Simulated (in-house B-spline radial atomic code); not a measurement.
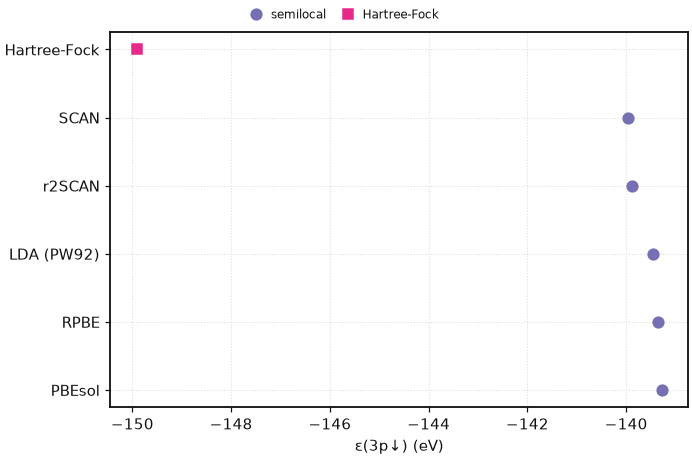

The V⁶⁺ ion in the configuration [Ne] 3s2 3p5 (high spin). All runs are scalar-relativistic, spin-polarised and spherical, computed with an in-house B-spline radial code (spin-free X2C). Hartree-Fock is the average over the configuration. The plot shows the eigenvalue (eV) of the 3p down orbital by 6 methods.

### Rank the methods.

The deepest is Hartree-Fock (−149.9) and the shallowest PBEsol (−139.3), a spread of 10.6 eV. In order (eV): Hartree-Fock (−149.9), SCAN (−140.0), r2SCAN (−139.9), LDA (PW92) (−139.5), RPBE (−139.4), PBEsol (−139.3). On the whole, exact exchange removes self-interaction and deepens occupied levels. The semi-empirical ionisation energy (NIST) is 150.7 eV, and minus the eigenvalue comes closest to it for Hartree-Fock.

Timing: 6 timed runs behind this took 0.07 to 0.25 s of wall time each (median 0.11 s), on one thread (processor not recorded).
